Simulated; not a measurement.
# SiNH₂ (doublet): PBE, revPBE, r2SCAN, PBE0, B3LYP over a scan of the distance Si1–N2, cc-pVTZ

Aim: run SiNH₂ (doublet) with these functionals over a scan of the distance Si1–N2, and hold them against the top wave-function level at the same points.

Program: an electronic-structure code, Gaussian basis. Level of theory: cc-pVTZ, all electrons in the functionals. These are calculated values, not measurements.

The runs, in order: PBE, revPBE, r2SCAN, PBE0, B3LYP, at 1.507 Å; 1.706 Å; 1.831 Å; 2.315 Å; 3.082 Å; 4.502 Å.

2 further runs of the same task are left out: 2 for a known fault of the program. Runs told in other sessions of the task aren't counted.

### 1 The system

The geometry derives from a PBE0/def2-TZVP stationary point (not a proven minimum). One bond is set to the value named and the two fragments are kept rigid.

4 atoms, charge 0, spin multiplicity 2.

Atoms are counted from 1 here; the program's logs count them from 0.

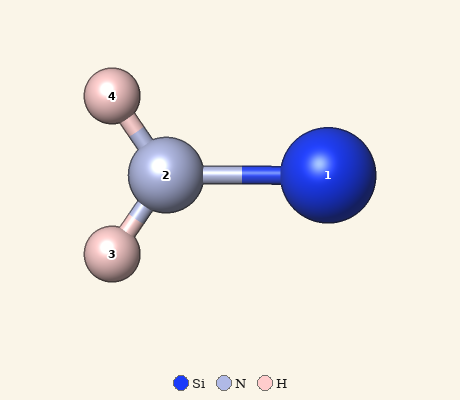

The geometry (silicon blue, nitrogen light blue, hydrogen pink); atoms are numbered from 1 in the order of the file.

No dispersion term is added. B3LYP takes the VWN-RPA correlation.

The geometry shown and the zero of energy belong to the point 1.706 Å. The yardstick, UCCSDT(Q), and other wave-function levels (R restricted, U unrestricted, valence and pair active spaces) come from earlier runs.

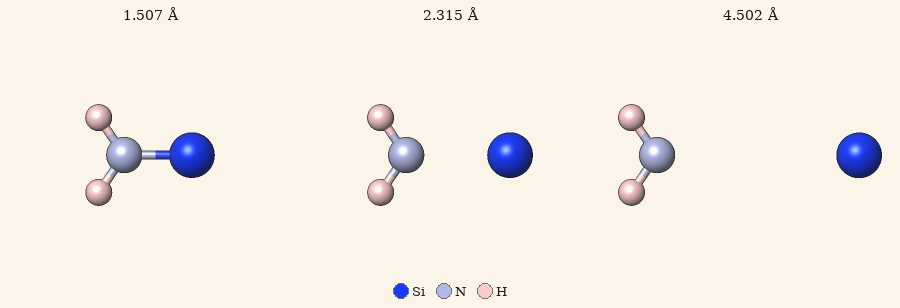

Three points of the scan; sticks are drawn by distance.

### 2 PBE, 1.507 Å

in.yaml reads:

```yaml
crystal:
  periodic: [false, false, false]
  atoms:
    - {symbol: Si, position_ang: [0.000000, 0.000000, 0.573437]}
    - {symbol: N, position_ang: [0.000000, 0.000000, -0.933563]}
    - {symbol: H, position_ang: [0.000000, 0.834992, -1.502626]}
    - {symbol: H, position_ang: [0.000000, -0.834993, -1.502626]}
basis:
  gaussian: {orbitals: cc-pVTZ}
magnetization: {spin_polarized: true, initial_magnetization: 1}
hamiltonian: {xc: {name: PBE}}
output: {orbitals: {seedname: orbitals}}
```

The run is started by

```sh
$ dft run in.yaml --threads 2 --pin off --events-out ev --progress --plain --max-ram 16896MiB --backend cuda --devices 0, --max-vram 18GiB
```

Output, cut to the lines that bear on the results:

```text
Functional definition: PBE
  name "PBE"
  cite "Perdew, Burke & Ernzerhof, Phys. Rev. Lett. 77, 3865 (1996) doi:10.1103/PhysRevLett.77.3865"
  parent pbe
[...]
570 factors; their error is unknown
[...]
mean field -9393.08003105 eV, -345.1893242826 hartree, gradient 2.6e-5 eV, S^2 0.756618; 0 other end points of the search recorded, 0 dependent functions left out
reference -9393.08005761 eV, -345.1893252586 hartree; 12, 11 occupied and 80, 81 virtual orbitals, 570 factors
Total energy: -9393.08005761 eV, -345.1893252586 hartree
```

Wall time 1.7 s (1 × H100 (card shared with other runs) with 2 threads of AMD EPYC 7R13, shared host); peak host memory 0.79 GiB.

From the report: ⟨S²⟩ of the determinant 0.757 (pure doublet: 0.75).

### 3 PBE, 1.706 Å

in.yaml reads:

```yaml
crystal:
  periodic: [false, false, false]
  atoms:
    - {symbol: Si, position_ang: [0.000000, 0.000000, 0.645532]}
    - {symbol: N, position_ang: [0.000000, 0.000000, -1.059936]}
    - {symbol: H, position_ang: [0.000000, 0.834992, -1.628999]}
    - {symbol: H, position_ang: [0.000000, -0.834993, -1.628999]}
basis:
  gaussian: {orbitals: cc-pVTZ}
magnetization: {spin_polarized: true, initial_magnetization: 1}
hamiltonian: {xc: {name: PBE}}
output: {orbitals: {seedname: orbitals}}
```

Launched as before.

Output, cut to the lines that bear on the results:

```text
Functional definition: PBE
  name "PBE"
  cite "Perdew, Burke & Ernzerhof, Phys. Rev. Lett. 77, 3865 (1996) doi:10.1103/PhysRevLett.77.3865"
  parent pbe
[...]
570 factors; their error is unknown
[...]
mean field -9394.01343451 eV, -345.2236262274 hartree, gradient 2.6e-5 eV, S^2 0.756866; 3 other end points of the search recorded, 0 dependent functions left out
reference -9394.01346153 eV, -345.2236272202 hartree; 12, 11 occupied and 80, 81 virtual orbitals, 570 factors
Total energy: -9394.01346153 eV, -345.2236272202 hartree
```

Run time: 3.5 s. Hardware: 1 × H100 (card shared with other runs) with 2 threads of AMD EPYC 7R13, shared host; peak host memory 0.79 GiB.

From the report: ⟨S²⟩ of the determinant 0.757 (pure doublet: 0.75).

### 4 PBE, 1.831 Å

in.yaml reads:

```yaml
crystal:
  periodic: [false, false, false]
  atoms:
    - {symbol: Si, position_ang: [0.000000, 0.000000, 0.691132]}
    - {symbol: N, position_ang: [0.000000, 0.000000, -1.139868]}
    - {symbol: H, position_ang: [0.000000, 0.834992, -1.708931]}
    - {symbol: H, position_ang: [0.000000, -0.834993, -1.708931]}
basis:
  gaussian: {orbitals: cc-pVTZ}
magnetization: {spin_polarized: true, initial_magnetization: 1}
hamiltonian: {xc: {name: PBE}}
output: {orbitals: {seedname: orbitals}}
```

The command is unchanged.

Output, cut to the lines that bear on the results:

```text
Functional definition: PBE
  name "PBE"
  cite "Perdew, Burke & Ernzerhof, Phys. Rev. Lett. 77, 3865 (1996) doi:10.1103/PhysRevLett.77.3865"
  parent pbe
[...]
570 factors; their error is unknown
[...]
mean field -9393.90146968 eV, -345.2195115955 hartree, gradient 3.6e-5 eV, S^2 0.757255; 5 other end points of the search recorded, 0 dependent functions left out
reference -9393.90149686 eV, -345.2195125946 hartree; 12, 11 occupied and 80, 81 virtual orbitals, 570 factors
Total energy: -9393.90149686 eV, -345.2195125946 hartree
```

Run time: 1.4 s. Hardware: 1 × H100 (card shared with other runs) with 2 threads of AMD EPYC 7R13, shared host; peak host memory 0.79 GiB.

From the report: ⟨S²⟩ of the determinant 0.757 (pure doublet: 0.75).

From 1.706 Å: +2.6 kcal/mol.

### 5 PBE, 2.315 Å

in.yaml reads:

```yaml
crystal:
  periodic: [false, false, false]
  atoms:
    - {symbol: Si, position_ang: [0.000000, 0.000000, 0.866949]}
    - {symbol: N, position_ang: [0.000000, 0.000000, -1.448051]}
    - {symbol: H, position_ang: [0.000000, 0.834992, -2.017114]}
    - {symbol: H, position_ang: [0.000000, -0.834993, -2.017114]}
basis:
  gaussian: {orbitals: cc-pVTZ}
magnetization: {spin_polarized: true, initial_magnetization: 1}
hamiltonian: {xc: {name: PBE}}
output: {orbitals: {seedname: orbitals}}
```

Same command.

Output, cut to the lines that bear on the results:

```text
Functional definition: PBE
  name "PBE"
  cite "Perdew, Burke & Ernzerhof, Phys. Rev. Lett. 77, 3865 (1996) doi:10.1103/PhysRevLett.77.3865"
  parent pbe
[...]
570 factors; their error is unknown
[...]
mean field -9392.15277510 eV, -345.1552482551 hartree, gradient 4.8e-5 eV, S^2 0.780644; 8 other end points of the search recorded, 0 dependent functions left out
reference -9392.15280389 eV, -345.1552493130 hartree; 12, 11 occupied and 80, 81 virtual orbitals, 570 factors
Total energy: -9392.15280389 eV, -345.1552493130 hartree
```

It took 2.9 s on 1 × H100 (card shared with other runs) with 2 threads of AMD EPYC 7R13, shared host; peak host memory 0.79 GiB.

From the report: ⟨S²⟩ of the determinant 0.781 (pure doublet: 0.75).

From 1.706 Å: +42.9 kcal/mol.

### 6 PBE, 3.082 Å

in.yaml reads:

```yaml
crystal:
  periodic: [false, false, false]
  atoms:
    - {symbol: Si, position_ang: [0.000000, 0.000000, 1.145567]}
    - {symbol: N, position_ang: [0.000000, 0.000000, -1.936433]}
    - {symbol: H, position_ang: [0.000000, 0.834992, -2.505496]}
    - {symbol: H, position_ang: [0.000000, -0.834993, -2.505496]}
basis:
  gaussian: {orbitals: cc-pVTZ}
magnetization: {spin_polarized: true, initial_magnetization: 1}
hamiltonian: {xc: {name: PBE}}
output: {orbitals: {seedname: orbitals}}
```

Launched as before.

Output, cut to the lines that bear on the results:

```text
Functional definition: PBE
  name "PBE"
  cite "Perdew, Burke & Ernzerhof, Phys. Rev. Lett. 77, 3865 (1996) doi:10.1103/PhysRevLett.77.3865"
  parent pbe
[...]
570 factors; their error is unknown
[...]
mean field -9390.11888829 eV, -345.0805042935 hartree, gradient 1.8e-5 eV, S^2 1.382484; 11 other end points of the search recorded, 0 dependent functions left out
reference -9390.11892164 eV, -345.0805055190 hartree; 12, 11 occupied and 80, 81 virtual orbitals, 570 factors
Total energy: -9390.11892164 eV, -345.0805055190 hartree
```

It took 3.3 s on 1 × H100 (card shared with other runs) with 2 threads of AMD EPYC 7R13, shared host; peak host memory 0.79 GiB.

From the report: ⟨S²⟩ of the determinant 1.382 (pure doublet: 0.75). The determinant of PBE (⟨S²⟩ 1.38) is far from a pure spin state, so its energy mixes those of several spin states; that is harmless only where they are near-degenerate.

From 1.706 Å: +89.8 kcal/mol.

### 7 PBE, 4.502 Å

in.yaml reads:

```yaml
crystal:
  periodic: [false, false, false]
  atoms:
    - {symbol: Si, position_ang: [0.000000, 0.000000, 3.661032]}
    - {symbol: N, position_ang: [0.000000, 0.000000, -0.840968]}
    - {symbol: H, position_ang: [0.000000, 0.834992, -1.410032]}
    - {symbol: H, position_ang: [0.000000, -0.834993, -1.410032]}
basis:
  gaussian: {orbitals: cc-pVTZ}
magnetization: {spin_polarized: true, initial_magnetization: 1}
hamiltonian: {xc: {name: PBE}}
output: {orbitals: {seedname: orbitals}}
```

Same command.

Output, cut to the lines that bear on the results:

```text
Functional definition: PBE
  name "PBE"
  cite "Perdew, Burke & Ernzerhof, Phys. Rev. Lett. 77, 3865 (1996) doi:10.1103/PhysRevLett.77.3865"
  parent pbe
[...]
570 factors; their error is unknown
[...]
mean field -9389.39916749 eV, -345.0540550420 hartree, gradient 1.2e-6 eV, S^2 1.724007; 15 other end points of the search recorded, 0 dependent functions left out
reference -9389.39920666 eV, -345.0540564815 hartree; 12, 11 occupied and 80, 81 virtual orbitals, 570 factors
Total energy: -9389.39920666 eV, -345.0540564815 hartree
```

It took 14 s on 1 × H100 (card shared with other runs) with 2 threads of AMD EPYC 7R13, shared host; peak host memory 0.79 GiB.

From the report: ⟨S²⟩ of the determinant 1.724 (pure doublet: 0.75). The determinant of PBE (⟨S²⟩ 1.72) is far from a pure spin state, so its energy mixes those of several spin states; that is harmless only where they are near-degenerate.

From 1.706 Å: +106.4 kcal/mol.

### 8 revPBE, 1.507 Å

in.yaml reads:

```yaml
crystal:
  periodic: [false, false, false]
  atoms:
    - {symbol: Si, position_ang: [0.000000, 0.000000, 0.573437]}
    - {symbol: N, position_ang: [0.000000, 0.000000, -0.933563]}
    - {symbol: H, position_ang: [0.000000, 0.834992, -1.502626]}
    - {symbol: H, position_ang: [0.000000, -0.834993, -1.502626]}
basis:
  gaussian: {orbitals: cc-pVTZ}
magnetization: {spin_polarized: true, initial_magnetization: 1}
hamiltonian: {xc: {name: revPBE}}
```

The command is unchanged.

Output, cut to the lines that bear on the results:

```text
Functional definition: revPBE
  name "revPBE"
  cite "Zhang & Yang, Phys. Rev. Lett. 80, 890 (1998) doi:10.1103/PhysRevLett.80.890"
  cite "Perdew, Burke & Ernzerhof, Phys. Rev. Lett. 77, 3865 (1996) doi:10.1103/PhysRevLett.77.3865"
[...]
570 factors; their error is unknown
[...]
mean field -9396.85632575 eV, -345.3281005532 hartree, gradient 2.7e-5 eV, S^2 0.757777; 0 other end points of the search recorded, 0 dependent functions left out
reference -9396.85635886 eV, -345.3281017701 hartree; 12, 11 occupied and 80, 81 virtual orbitals, 570 factors
Total energy: -9396.85635886 eV, -345.3281017701 hartree
```

It took 1.3 s on 1 × H100 (card shared with other runs) with 2 threads of AMD EPYC 7R13, shared host; peak host memory 0.79 GiB.

From the report: ⟨S²⟩ of the determinant 0.758 (pure doublet: 0.75).

### 9 revPBE, 1.706 Å

in.yaml reads:

```yaml
crystal:
  periodic: [false, false, false]
  atoms:
    - {symbol: Si, position_ang: [0.000000, 0.000000, 0.645532]}
    - {symbol: N, position_ang: [0.000000, 0.000000, -1.059936]}
    - {symbol: H, position_ang: [0.000000, 0.834992, -1.628999]}
    - {symbol: H, position_ang: [0.000000, -0.834993, -1.628999]}
basis:
  gaussian: {orbitals: cc-pVTZ}
magnetization: {spin_polarized: true, initial_magnetization: 1}
hamiltonian: {xc: {name: revPBE}}
```

Launched as before.

Output, cut to the lines that bear on the results:

```text
Functional definition: revPBE
  name "revPBE"
  cite "Zhang & Yang, Phys. Rev. Lett. 80, 890 (1998) doi:10.1103/PhysRevLett.80.890"
  cite "Perdew, Burke & Ernzerhof, Phys. Rev. Lett. 77, 3865 (1996) doi:10.1103/PhysRevLett.77.3865"
[...]
570 factors; their error is unknown
[...]
mean field -9397.83040223 eV, -345.3638972037 hartree, gradient 3.1e-5 eV, S^2 0.758002; 3 other end points of the search recorded, 0 dependent functions left out
reference -9397.83043579 eV, -345.3638984371 hartree; 12, 11 occupied and 80, 81 virtual orbitals, 570 factors
Total energy: -9397.83043579 eV, -345.3638984371 hartree
```

It took 2 s on 1 × H100 (card shared with other runs) with 2 threads of AMD EPYC 7R13, shared host; peak host memory 0.79 GiB.

From the report: ⟨S²⟩ of the determinant 0.758 (pure doublet: 0.75).

### 10 revPBE, 1.831 Å

in.yaml reads:

```yaml
crystal:
  periodic: [false, false, false]
  atoms:
    - {symbol: Si, position_ang: [0.000000, 0.000000, 0.691132]}
    - {symbol: N, position_ang: [0.000000, 0.000000, -1.139868]}
    - {symbol: H, position_ang: [0.000000, 0.834992, -1.708931]}
    - {symbol: H, position_ang: [0.000000, -0.834993, -1.708931]}
basis:
  gaussian: {orbitals: cc-pVTZ}
magnetization: {spin_polarized: true, initial_magnetization: 1}
hamiltonian: {xc: {name: revPBE}}
```

The command is unchanged.

Output, cut to the lines that bear on the results:

```text
Functional definition: revPBE
  name "revPBE"
  cite "Zhang & Yang, Phys. Rev. Lett. 80, 890 (1998) doi:10.1103/PhysRevLett.80.890"
  cite "Perdew, Burke & Ernzerhof, Phys. Rev. Lett. 77, 3865 (1996) doi:10.1103/PhysRevLett.77.3865"
[...]
570 factors; their error is unknown
[...]
mean field -9397.73781205 eV, -345.3604945774 hartree, gradient 8.7e-5 eV, S^2 0.758374; 3 other end points of the search recorded, 0 dependent functions left out
reference -9397.73784580 eV, -345.3604958175 hartree; 12, 11 occupied and 80, 81 virtual orbitals, 570 factors
Total energy: -9397.73784580 eV, -345.3604958175 hartree
```

Wall time 1.5 s (1 × H100 (card shared with other runs) with 2 threads of AMD EPYC 7R13, shared host); peak host memory 0.79 GiB.

From the report: ⟨S²⟩ of the determinant 0.758 (pure doublet: 0.75).

From 1.706 Å: +2.1 kcal/mol.

### 11 revPBE, 2.315 Å

in.yaml reads:

```yaml
crystal:
  periodic: [false, false, false]
  atoms:
    - {symbol: Si, position_ang: [0.000000, 0.000000, 0.866949]}
    - {symbol: N, position_ang: [0.000000, 0.000000, -1.448051]}
    - {symbol: H, position_ang: [0.000000, 0.834992, -2.017114]}
    - {symbol: H, position_ang: [0.000000, -0.834993, -2.017114]}
basis:
  gaussian: {orbitals: cc-pVTZ}
magnetization: {spin_polarized: true, initial_magnetization: 1}
hamiltonian: {xc: {name: revPBE}}
```

The command is unchanged.

Output, cut to the lines that bear on the results:

```text
Functional definition: revPBE
  name "revPBE"
  cite "Zhang & Yang, Phys. Rev. Lett. 80, 890 (1998) doi:10.1103/PhysRevLett.80.890"
  cite "Perdew, Burke & Ernzerhof, Phys. Rev. Lett. 77, 3865 (1996) doi:10.1103/PhysRevLett.77.3865"
[...]
570 factors; their error is unknown
[...]
mean field -9396.03840396 eV, -345.2980424818 hartree, gradient 1.8e-5 eV, S^2 0.784900; 7 other end points of the search recorded, 0 dependent functions left out
reference -9396.03843975 eV, -345.2980437971 hartree; 12, 11 occupied and 80, 81 virtual orbitals, 570 factors
Total energy: -9396.03843975 eV, -345.2980437971 hartree
```

It took 1.8 s on 1 × H100 (card shared with other runs) with 2 threads of AMD EPYC 7R13, shared host; peak host memory 0.79 GiB.

From the report: ⟨S²⟩ of the determinant 0.785 (pure doublet: 0.75).

From 1.706 Å: +41.3 kcal/mol.

### 12 revPBE, 3.082 Å

in.yaml reads:

```yaml
crystal:
  periodic: [false, false, false]
  atoms:
    - {symbol: Si, position_ang: [0.000000, 0.000000, 1.145567]}
    - {symbol: N, position_ang: [0.000000, 0.000000, -1.936433]}
    - {symbol: H, position_ang: [0.000000, 0.834992, -2.505496]}
    - {symbol: H, position_ang: [0.000000, -0.834993, -2.505496]}
basis:
  gaussian: {orbitals: cc-pVTZ}
magnetization: {spin_polarized: true, initial_magnetization: 1}
hamiltonian: {xc: {name: revPBE}}
```

The command is unchanged.

Output, cut to the lines that bear on the results:

```text
Functional definition: revPBE
  name "revPBE"
  cite "Zhang & Yang, Phys. Rev. Lett. 80, 890 (1998) doi:10.1103/PhysRevLett.80.890"
  cite "Perdew, Burke & Ernzerhof, Phys. Rev. Lett. 77, 3865 (1996) doi:10.1103/PhysRevLett.77.3865"
[...]
570 factors; their error is unknown
[...]
mean field -9394.08524441 eV, -345.2262651925 hartree, gradient 1.3e-5 eV, S^2 1.411087; 15 other end points of the search recorded, 0 dependent functions left out
reference -9394.08528581 eV, -345.2262667139 hartree; 12, 11 occupied and 80, 81 virtual orbitals, 570 factors
Total energy: -9394.08528581 eV, -345.2262667139 hartree
```

Wall time 3 s (1 × H100 (card shared with other runs) with 2 threads of AMD EPYC 7R13, shared host); peak host memory 0.8 GiB.

From the report: ⟨S²⟩ of the determinant 1.411 (pure doublet: 0.75). The determinant of revPBE (⟨S²⟩ 1.41) is far from a pure spin state, so its energy mixes those of several spin states; that is harmless only where they are near-degenerate.

From 1.706 Å: +86.4 kcal/mol.

### 13 revPBE, 4.502 Å

in.yaml reads:

```yaml
crystal:
  periodic: [false, false, false]
  atoms:
    - {symbol: Si, position_ang: [0.000000, 0.000000, 3.661032]}
    - {symbol: N, position_ang: [0.000000, 0.000000, -0.840968]}
    - {symbol: H, position_ang: [0.000000, 0.834992, -1.410032]}
    - {symbol: H, position_ang: [0.000000, -0.834993, -1.410032]}
basis:
  gaussian: {orbitals: cc-pVTZ}
magnetization: {spin_polarized: true, initial_magnetization: 1}
hamiltonian: {xc: {name: revPBE}}
```

The command is unchanged.

Output, cut to the lines that bear on the results:

```text
Functional definition: revPBE
  name "revPBE"
  cite "Zhang & Yang, Phys. Rev. Lett. 80, 890 (1998) doi:10.1103/PhysRevLett.80.890"
  cite "Perdew, Burke & Ernzerhof, Phys. Rev. Lett. 77, 3865 (1996) doi:10.1103/PhysRevLett.77.3865"
[...]
570 factors; their error is unknown
[...]
mean field -9393.46049627 eV, -345.2033061217 hartree, gradient 8.4e-6 eV, S^2 1.738277; 15 other end points of the search recorded, 0 dependent functions left out
reference -9393.46054489 eV, -345.2033079084 hartree; 12, 11 occupied and 80, 81 virtual orbitals, 570 factors
Total energy: -9393.46054489 eV, -345.2033079084 hartree
```

It took 6 s on 1 × H100 (card shared with other runs) with 2 threads of AMD EPYC 7R13, shared host; peak host memory 0.8 GiB.

From the report: ⟨S²⟩ of the determinant 1.738 (pure doublet: 0.75). The determinant of revPBE (⟨S²⟩ 1.74) is far from a pure spin state, so its energy mixes those of several spin states; that is harmless only where they are near-degenerate.

From 1.706 Å: +100.8 kcal/mol.

### 14 r2SCAN, 1.507 Å

in.yaml reads:

```yaml
crystal:
  periodic: [false, false, false]
  atoms:
    - {symbol: Si, position_ang: [0.000000, 0.000000, 0.573437]}
    - {symbol: N, position_ang: [0.000000, 0.000000, -0.933563]}
    - {symbol: H, position_ang: [0.000000, 0.834992, -1.502626]}
    - {symbol: H, position_ang: [0.000000, -0.834993, -1.502626]}
basis:
  gaussian: {orbitals: cc-pVTZ}
magnetization: {spin_polarized: true, initial_magnetization: 1}
hamiltonian: {xc: {name: r2SCAN}}
```

Same command.

Output, cut to the lines that bear on the results:

```text
Functional definition: r2SCAN
  name "r2SCAN"
  cite "Furness, Kaplan, Ning, Perdew & Sun, J. Phys. Chem. Lett. 11, 8208 (2020) doi:10.1021/acs.jpclett.0c02405"
  cite "Furness, Kaplan, Ning, Perdew & Sun, J. Phys. Chem. Lett. 11, 9248 (2020) doi:10.1021/acs.jpclett.0c03077"
  parent r2scan
[...]
570 factors; their error is unknown
[...]
mean field -9397.38545220 eV, -345.3475455917 hartree, gradient 2.7e-5 eV, S^2 0.762495; 0 other end points of the search recorded, 0 dependent functions left out
reference -9397.38546203 eV, -345.3475459531 hartree; 12, 11 occupied and 80, 81 virtual orbitals, 570 factors
Total energy: -9397.38546203 eV, -345.3475459531 hartree
```

Run time: 1.6 s. Hardware: 1 × H100 (card shared with other runs) with 2 threads of AMD EPYC 7R13, shared host; peak host memory 0.81 GiB.

From the report: ⟨S²⟩ of the determinant 0.762 (pure doublet: 0.75).

### 15 r2SCAN, 1.706 Å

in.yaml reads:

```yaml
crystal:
  periodic: [false, false, false]
  atoms:
    - {symbol: Si, position_ang: [0.000000, 0.000000, 0.645532]}
    - {symbol: N, position_ang: [0.000000, 0.000000, -1.059936]}
    - {symbol: H, position_ang: [0.000000, 0.834992, -1.628999]}
    - {symbol: H, position_ang: [0.000000, -0.834993, -1.628999]}
basis:
  gaussian: {orbitals: cc-pVTZ}
magnetization: {spin_polarized: true, initial_magnetization: 1}
hamiltonian: {xc: {name: r2SCAN}}
output: {forces: true}
```

The command is unchanged.

Output:

```text
Functional definition: r2SCAN
  name "r2SCAN"
  cite "Furness, Kaplan, Ning, Perdew & Sun, J. Phys. Chem. Lett. 11, 8208 (2020) doi:10.1021/acs.jpclett.0c02405"
  cite "Furness, Kaplan, Ning, Perdew & Sun, J. Phys. Chem. Lett. 11, 9248 (2020) doi:10.1021/acs.jpclett.0c03077"
  parent r2scan
  parameter k0 = 0.174
  parameter k1 = 0.065
  parameter a1 = 4.9479
  exchange = r2scan_x(k0 = k0, k1 = k1, a1 = a1)
  correlation = r2scan_c
570 factors; their error is unknown
mean field evaluation 1: about -9390.3000 eV, gradient 4.6e1 eV
mean field evaluation 2: about -9348.9189 eV, gradient 8.7e1 eV
mean field evaluation 4: about -9398.1773 eV, gradient 3.9e0 eV
mean field evaluation 8: about -9398.2754 eV, gradient 3.8e-2 eV
mean field evaluation 16: about -9398.2499 eV, gradient 5.1e-5 eV
mean field -9398.24990881 eV, -345.3793137860 hartree, gradient 5.1e-5 eV, S^2 0.762297; 3 other end points of the search recorded, 0 dependent functions left out
the calculation of the forces begins
reference -9398.24991882 eV, -345.3793141542 hartree; 12, 11 occupied and 80, 81 virtual orbitals, 570 factors
Total energy: -9398.24991882 eV, -345.3793141542 hartree
Atom 0 at     0.000000     0.000000     0.645532 Å, force     0.000000     0.000000     0.219120 eV/Å
Atom 1 at     0.000000     0.000000    -1.059936 Å, force    -0.000000     0.000000    -0.120199 eV/Å
Atom 2 at     0.000000     0.834992    -1.628999 Å, force     0.000000     0.011069    -0.049461 eV/Å
Atom 3 at     0.000000    -0.834993    -1.628999 Å, force     0.000000    -0.011069    -0.049461 eV/Å
Dipole moment:     0.000000     0.000000    -0.487045 e Å
```

Wall time 4.1 s (1 × H100 (card shared with other runs) with 2 threads of AMD EPYC 7R13, shared host); peak host memory 0.81 GiB.

From the report: ⟨S²⟩ of the determinant 0.762 (pure doublet: 0.75).

[end of part 1 of 3]
